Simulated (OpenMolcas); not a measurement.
# Ir⁴⁺ among point charges: CASSCF and CASPT2 levels and susceptibility

How does a field of 2 point charges split the states of Ir⁴⁺, and what χT follows?

Program: OpenMolcas 26.06. Level of theory: state-averaged CASSCF and CASPT2, spin-orbit coupling by RASSI with atomic mean-field integrals. These are calculated values, not measurements, unless marked.

## Step 1: The atom as given

* Species: Ir⁴⁺ (iridium, Z = 77, 73 electrons)
* Basis: ANO-RCC-VDZP [7s6p4d2f], 59 functions
* Scalar Hamiltonian: DKH2, point nucleus
* Inactive shells: 1s 2s 2p 3s 3p 3d 4s 4p 4d 4f 5s 5p
* Active space: 5 electrons in 5 orbitals (5d)
* Some configurations of this space: 5d⁵
* Orbitals: optimised for each spin and parity, averaged over all roots

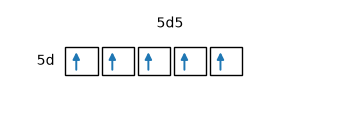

Occupation of the outer shells (arrows by Hund's rule).

The ion sits among 2 point charges of -1.5 e arranged as a linear pair (D∞h), 2.06 Å from the ion.

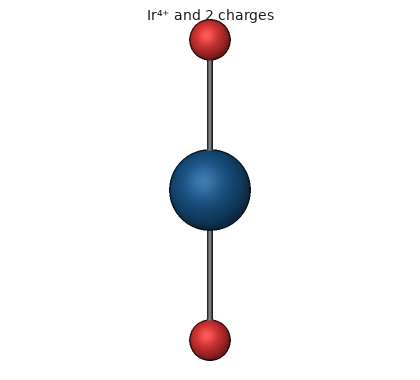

The ion and the point charges (red).

The work runs as a chain of OpenMolcas steps in one folder; each step below is one input file. Labels, J, g values, rates, χT and fits are worked out afterwards by a script from the matrices that RASSI stores. The input lists half of the charges; inversion (Group=XYZ) makes the rest.

## Step 2: One- and two-electron integrals

a.inp reads:

```
&GATEWAY
Coord
1

Ir 0.0 0.0 0.0
Basis=ANO-RCC-VDZP
Group=XYZ
NoMove
AngMom=0.0 0.0 0.0
AMFI
XField
1 Angstrom 0
0.000000 0.000000 2.060000 -1.500000
&SEWARD
```

Command:

```
OMP_NUM_THREADS=1 MOLCAS_MEM=1689 MOLCAS_PROJECT=a pymolcas a.inp > a.log
```

What it wrote:

```text
Basis set label: IR.ANO-RCC...7S6P4D2F.

      Electronic valence basis set:
      ------------------
      Associated Effective Charge  77.000000 au
      Associated Actual Charge     77.000000 au
      Nuclear Model: Point charge

      Shell  nPrim  nBasis  Cartesian Spherical Contaminant
         s      24       7        X
         p      21       6        X
         d      15       4                 X
         f      11       2                 X
                  Relativistic Douglas-Kroll-Hess integrals:
                    - DKH order of Hamiltonian: 2
                    - DKH order of Properties : 0
                  Atomic mean-field integrals
```

## Step 3: CASSCF: sextets of even parity, 1 root

a.inp reads:

```
&RASSCF
FileOrb=start.orb
Symmetry=1
Spin=6
nActEl=5 0 0
Inactive=15 19
Ras2=5 0
CIRoot=1 1 1
SDav=1
CIMx=300
Iter=120 100
PrWF=0.3
OrbListing=Nothing
MaxOrb=0
>>> COPY $Project.JobIph JOB001
```

Command:

```
OMP_NUM_THREADS=1 MOLCAS_MEM=1689 MOLCAS_PROJECT=a pymolcas a.inp > a.log
```

start.orb holds the contracted functions of the basis, ordered by shell, or the orbitals of the step before.

What it wrote, cut to the lines that bear on the results:

```text
[...]
      Number of active orbitals                  5
[...]
      Spin quantum number                      2.5
[...]
      Active orbitals                            5   0
[...]
      Number of CSFs                             1
      Number of root(s) required                 1
[...]
      Convergence after  8 iterations
[...]
      Natural orbitals and occupation numbers for root  1
      sym 1:   1.000000   1.000000   1.000000   1.000000   1.000000
::    RASSCF root number  1 Total energy: -17810.40825529
```

## Step 4: Reference wave functions, quartets of even parity, 24 roots

a.inp reads:

```
&RASSCF
FileOrb=start.orb
Symmetry=1
Spin=4
nActEl=5 0 0
Inactive=15 19
Ras2=5 0
CIRoot=24 24 1
SDav=24
CIMx=300
Iter=120 100
PrWF=0.3
OrbListing=Nothing
MaxOrb=0
>>> COPY $Project.JobIph JOB002
```

What it wrote, cut to the lines that bear on the results:

```text
[...]
      Number of active orbitals                  5
[...]
      Spin quantum number                      1.5
[...]
      Active orbitals                            5   0
[...]
      Number of CSFs                            24
      Number of root(s) required                24
[...]
      Convergence after  7 iterations
[...]
      Natural orbitals and occupation numbers for root  1
      sym 1:   1.000000   1.000000   0.182700   1.000000   1.817300
      Natural orbitals and occupation numbers for root  2
      sym 1:   1.817300   1.000000   0.182700   1.000000   1.000000
      Natural orbitals and occupation numbers for root  3
      sym 1:   1.355331   0.644669   1.000000   0.644669   1.355331
::    RASSCF root number  1 Total energy: -17810.31278829
::    RASSCF root number  2 Total energy: -17810.31278829
::    RASSCF root number  3 Total energy: -17810.29850524
[...]
::    RASSCF root number 21 Total energy: -17810.18051349
::    RASSCF root number 22 Total energy: -17810.18051349
::    RASSCF root number 23 Total energy: -17810.16262557
::    RASSCF root number 24 Total energy: -17810.16262557
```

## Step 5: Reference wave functions, doublets of even parity, 75 roots

a.inp reads:

```
&RASSCF
FileOrb=start.orb
Symmetry=1
Spin=2
nActEl=5 0 0
Inactive=15 19
Ras2=5 0
CIRoot=75 75 1
SDav=75
CIMx=300
Iter=120 100
PrWF=0.3
OrbListing=Nothing
MaxOrb=0
>>> COPY $Project.JobIph JOB003
```

What it wrote, cut to the lines that bear on the results:

```text
[...]
      Number of active orbitals                  5
[...]
      Spin quantum number                      0.5
[...]
      Active orbitals                            5   0
[...]
      Number of CSFs                            75
      Number of root(s) required                75
[...]
      Convergence after  7 iterations
[...]
      Natural orbitals and occupation numbers for root  1
      sym 1:   1.368789   1.000000   0.262421   1.000000   1.368789
      Natural orbitals and occupation numbers for root  2
      sym 1:   1.368789   1.000000   0.262421   1.000000   1.368789
      Natural orbitals and occupation numbers for root  3
      sym 1:   1.407027   0.622503   0.461706   1.089117   1.419648
::    RASSCF root number  1 Total energy: -17810.24677974
::    RASSCF root number  2 Total energy: -17810.24677974
::    RASSCF root number  3 Total energy: -17810.24534520
[...]
::    RASSCF root number 27 Total energy: -17810.21184584
::    RASSCF root number 28 Total energy: -17810.20454290
::    RASSCF root number 29 Total energy: -17810.20454290
::    RASSCF root number 30 Total energy: -17810.20098055
```

## Step 6: State interaction with spin-orbit coupling

a.inp reads:

```
&RASSI
NrOfJobIphs=3 1 24 75
1
1 2 3 4 5 6 7 8 9 10 11 12 13 14 15 16 17 18 19 20 21 22 23 24
1 2 3 4 5 6 7 8 9 10 11 12 13 14 15 16 17 18 19 20 21 22 23 24 25 26 27
28 29 30 31 32 33 34 35 36 37 38 39 40 41 42 43 44 45 46 47 48 49 50 51
52 53 54 55 56 57 58 59 60 61 62 63 64 65 66 67 68 69 70 71 72 73 74 75
IphNames
JOB001
JOB002
JOB003
EJob
SpinOrbit
DIPRint=1.0
SOCoupling=1000.0
Subsets=2
Property=9
'ANGMOM' 1 'ANGMOM' 2 'ANGMOM' 3 'MLTPL  1' 1 'MLTPL  1' 2 'MLTPL  1' 3
'AMFI' 1 'AMFI' 2 'AMFI' 3
SOProperty=3
'ANGMOM' 1 'ANGMOM' 2 'ANGMOM' 3
```

Command:

```
OMP_NUM_THREADS=1 MOLCAS_MEM=1689 MOLCAS_PROJECT=a pymolcas a.inp > a.log
```

What it wrote:

```text
SPIN-FREE ENERGIES:
  (Shifted by EMIN (a.u.) =     -17810.4082552872)

 SF State       Relative EMIN(au)   Rel lowest level(eV)    D:o, cm**(-1)      L_eff

     1             0.0000000000        0.0000000000              0.0000         0.0
     2             0.0954669970        2.5977893278          20952.5840         3.3
     3             0.0954669970        2.5977893278          20952.5840         3.3
     4             0.1097500454        2.9864508760          24087.3508         3.9
     5             0.1097500454        2.9864508760          24087.3508         3.9
     6             0.1144086997        3.1132193165          25109.8072         3.5
     7             0.1144086997        3.1132193165          25109.8072         3.5
     8             0.1203049055        3.2736632512          26403.8748         2.1
     9             0.1203049055        3.2736632512          26403.8748         2.1
    10             0.1235274931        3.3613543281          27111.1510         3.9
    11             0.1294812587        3.5233645429          28417.8515         4.0
    12             0.1294812587        3.5233645429          28417.8515         4.0
    13             0.1391049932        3.7852396997          30530.0171         2.9
    14             0.1391049932        3.7852396997          30530.0171         2.9
    15             0.1498437276        4.0774555469          32886.8969         1.0
    26             0.1614755442        4.3939734012          35439.7855         5.1
    27             0.1614755442        4.3939734012          35439.7855         5.1
    28             0.1629100862        4.4330092802          35754.6311         5.2
    29             0.1629100862        4.4330092802          35754.6311         5.2
    16             0.1634261780        4.4470528516          35867.9002         2.0
    30             0.1643720402        4.4727910727          36075.4929         5.6
    31             0.1685152887        4.5855346089          36984.8309         5.7
    32             0.1685152887        4.5855346089          36984.8309         5.7
    33             0.1695243607        4.6129928571          37206.2966         5.6
    34             0.1695243607        4.6129928571          37206.2966         5.6
    35             0.1722327327        4.6866914126          37800.7155         5.8
    36             0.1722327327        4.6866914126          37800.7155         5.8
    37             0.1731273297        4.7110346383          37997.0569         3.5
    38             0.1731273297        4.7110346383          37997.0569         3.5
    39             0.1760575033        4.7907687248          38640.1556         3.4
    17             0.1792529619        4.8777215821          39341.4777         2.0
    18             0.1792529619        4.8777215821          39341.4777         2.0
    40             0.1801159594        4.9012049392          39530.8838         4.3
    41             0.1801159594        4.9012049392          39530.8838         4.3
    42             0.1833009887        4.9878740030          40229.9169         6.0
    43             0.1833009887        4.9878740030          40229.9169         6.0
    44             0.1877840804        5.1098651413          41213.8418         2.2
    45             0.1886958039        5.1346744017          41413.9420         4.5
    46             0.1886958039        5.1346744017          41413.9420         4.5
    47             0.1889656936        5.1420184756          41473.1759         2.6
Eigenvalues of complex Hamiltonian:
   -----------------------------------
  (Shifted by EMIN (a.u.) =     -17810.4082552872)

 SO State       Relative EMIN(au)   Rel lowest level(eV)    D:o, cm**(-1)     J-value

     1            -0.0209730223        0.0000000000              0.0000         1.2
     2            -0.0209730223        0.0000000000              0.0000         1.2
     3            -0.0184978491        0.0673528929            543.2377         2.1
     4            -0.0184978491        0.0673528929            543.2377         2.1
     5            -0.0174431785        0.0960519440            774.7112         2.5
     6            -0.0174431785        0.0960519440            774.7112         2.5
     7             0.0464048012        1.8334439787          14787.7230         1.5
     8             0.0464048012        1.8334439787          14787.7230         1.5
     9             0.0621692541        2.2624165972          18247.6205         2.2
    10             0.0621692541        2.2624165972          18247.6205         2.2
    11             0.0692531379        2.4551788954          19802.3533         1.8
    12             0.0692531379        2.4551788954          19802.3533         1.8
    13             0.0762976901        2.6468709249          21348.4537         2.5
    14             0.0762976901        2.6468709249          21348.4537         2.5
    15             0.0828570418        2.8253599779          22788.0650         2.6
    16             0.0828570418        2.8253599779          22788.0650         2.6
    17             0.0859371081        2.9091728531          23464.0615         2.5
    18             0.0859371081        2.9091728531          23464.0615         2.5
    19             0.0864938946        2.9243237859          23586.2620         3.4
    20             0.0864938946        2.9243237859          23586.2620         3.4
    21             0.0896936017        3.0113922515          24288.5165         3.6
    22             0.0896936017        3.0113922515          24288.5165         3.6
    23             0.0905181056        3.0338281442          24469.4742         3.1
    24             0.0905181056        3.0338281442          24469.4742         3.1
    25             0.0921241378        3.0775305062          24821.9575         3.7
    26             0.0921241378        3.0775305062          24821.9575         3.7
    27             0.0976375716        3.2275586832          26032.0164         4.6
    28             0.0976375716        3.2275586832          26032.0164         4.6
    29             0.0995072745        3.2784358919          26442.3687         4.0
    30             0.0995072745        3.2784358919          26442.3687         4.0
    31             0.1012252337        3.3251839430          26819.4172         3.3
    32             0.1012252337        3.3251839430          26819.4172         3.3
    33             0.1012824434        3.3267406978          26831.9733         3.0
    34             0.1012824434        3.3267406978          26831.9733         3.0
    35             0.1042669689        3.4079537729          27487.0009         2.0
    36             0.1042669689        3.4079537729          27487.0009         2.0
    37             0.1086355394        3.5268286340          28445.7913         1.9
    38             0.1086355394        3.5268286340          28445.7913         1.9
    39             0.1111984108        3.5965679181          29008.2766         3.8
    40             0.1111984108        3.5965679181          29008.2766         3.8
    41             0.1118974731        3.6155903712          29161.7030         3.4
Weights of the five most important spin-orbit-free states for each spin-orbit state.

 SO State  Total energy (au)           Spin-free states, spin, and weights
 -------------------------------------------------------------------------------------------------------
    1        -0.020973       1 2.5  0.8183    9 1.5  0.0580    8 1.5  0.0580   17 1.5  0.0104   18 1.5  0.0104
    2        -0.020973       1 2.5  0.8183    9 1.5  0.0580    8 1.5  0.0580   17 1.5  0.0104   18 1.5  0.0104
    3        -0.018498       1 2.5  0.8675   15 1.5  0.0395    9 1.5  0.0258    8 1.5  0.0258   17 1.5  0.0110
    4        -0.018498       1 2.5  0.8675   15 1.5  0.0395    9 1.5  0.0258    8 1.5  0.0258   17 1.5  0.0110
    5        -0.017443       1 2.5  0.8862   15 1.5  0.0607   18 1.5  0.0105   17 1.5  0.0105    8 1.5  0.0102
    6        -0.017443       1 2.5  0.8862   15 1.5  0.0607   18 1.5  0.0105   17 1.5  0.0105    8 1.5  0.0102
    7         0.046405       3 1.5  0.1611    2 1.5  0.1611    1 2.5  0.0879    9 1.5  0.0593    8 1.5  0.0593
    8         0.046405       3 1.5  0.1611    2 1.5  0.1611    1 2.5  0.0879    9 1.5  0.0593    8 1.5  0.0593
    9         0.062169       3 1.5  0.3903    2 1.5  0.3903    4 1.5  0.0585    5 1.5  0.0585   51 0.5  0.0291
   10         0.062169       3 1.5  0.3903    2 1.5  0.3903    4 1.5  0.0585    5 1.5  0.0585   51 0.5  0.0291
   11         0.069253       2 1.5  0.2333    3 1.5  0.2333    6 1.5  0.0632    7 1.5  0.0632    4 1.5  0.0607
   12         0.069253       2 1.5  0.2333    3 1.5  0.2333    6 1.5  0.0632    7 1.5  0.0632    4 1.5  0.0607
```

These steps took 18 s in all on 1 thread of Intel Xeon 6975P-C (Granite Rapids), shared host.

Spin-free states, with their symmetry labels:

| state | degeneracy | E (cm-1) | free-ion L (%) |
| --- | --- | --- | --- |
| 6Sigma | 1 | 0 | S (100) |
| 4Delta | 2 | 20953 | G (52) |
| 4Phi | 2 | 24087 | G (85) |
| 4Pi | 2 | 25110 | G (71) |
| 4Pi | 2 | 26404 | P (52) |
| 4Sigma | 1 | 27111 | G (99) |
| 4Gamma | 2 | 28418 | G (100) |
| 4Delta | 2 | 30530 | D (58) |
| 4Sigma | 1 | 32887 | P (100) |
| 2Gamma | 2 | 35440 | I (43) |
| 2Pi | 2 | 35755 | I (65) |
| 4Sigma | 1 | 35868 | D (99) |
| 2Sigma | 1 | 36075 | I (81) |
| 2Delta | 2 | 36985 | I (87) |
| 2Phi | 2 | 37206 | I (76) |
| 2H | 2 | 37801 | I (83) |
| 2Delta | 2 | 37997 | D (31) |
| 2Sigma | 1 | 38640 | F (78) |
| 4Pi | 2 | 39341 | P (42) |
| 2Pi | 2 | 39531 | F (30) |
| 2I | 2 | 40230 | I (100) |
| 2Sigma | 1 | 41214 | D (78) |
| 2Phi | 2 | 41414 | H (29) |
| 2Pi | 2 | 41473 | F (50) |

With spin-orbit coupling:

```
E (cm-1)  Degeneracy  2S+1                g
     0.0           2     6   0.00 0.00 9.59
   543.2           2     6   0.00 0.00 5.81
   774.7           2     6   1.95 5.85 5.85
   14788           2     4   0.00 0.00 6.22
   18248           2     4   0.00 0.00 9.57
   19802           2     4   0.00 0.00 2.51
   21348           2     4   0.00 0.00 3.72
   22788           2     4  0.00 0.00 11.44
   23464           2     4   0.41 1.40 1.40
   23586           2     4   0.00 0.00 7.25
   24289           2     4   0.00 0.00 8.27
   24469           2     4   0.75 1.31 1.31
   24822           2     4   0.00 0.00 4.71
   26032           2     4   0.00 0.00 4.11
   26442           2     4   1.64 2.28 2.28
   26819           2     4   0.81 2.81 2.81
   26832           2     4   0.00 0.00 1.38
   27487           2     4   0.00 0.00 6.74
   28446           2     4  0.00 0.00 13.31
   29008           2     4   0.00 0.00 4.10
   29162           2     4   0.00 0.00 3.40
   29649           2     4   1.56 1.56 1.74
   29867           2     4   1.03 2.93 2.93
   30270           2     4   0.00 0.00 4.49
```

The table of states holds 24 of 58 computed; the rest, higher up, is left out. Principal g values are given for doublets only; a zero marks a field direction without first-order Zeeman splitting.

Powder χT (cm³ K/mol): 2.88 at 2 K, 2.89 at 5 K, 2.90 at 10 K, 2.93 at 20 K, 3.02 at 50 K, 3.17 at 100 K, 3.31 at 150 K, 3.44 at 200 K, 3.55 at 250 K, 3.64 at 300 K.

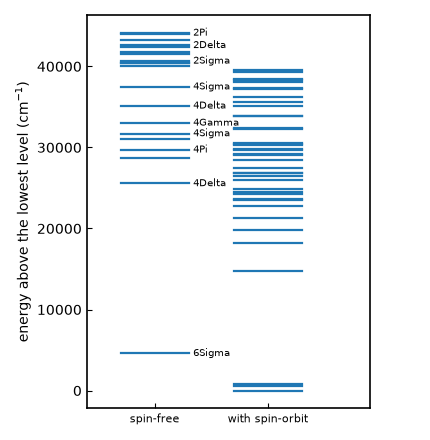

The states in the field without (left) and with (right) spin-orbit coupling.

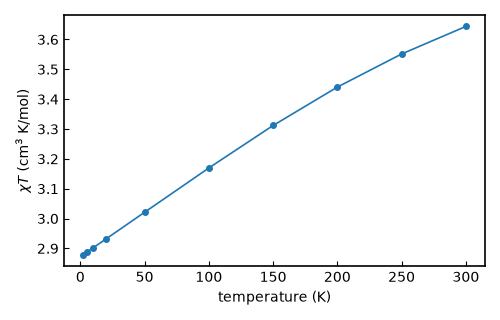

χT against temperature.

[end of part 1 of 2]
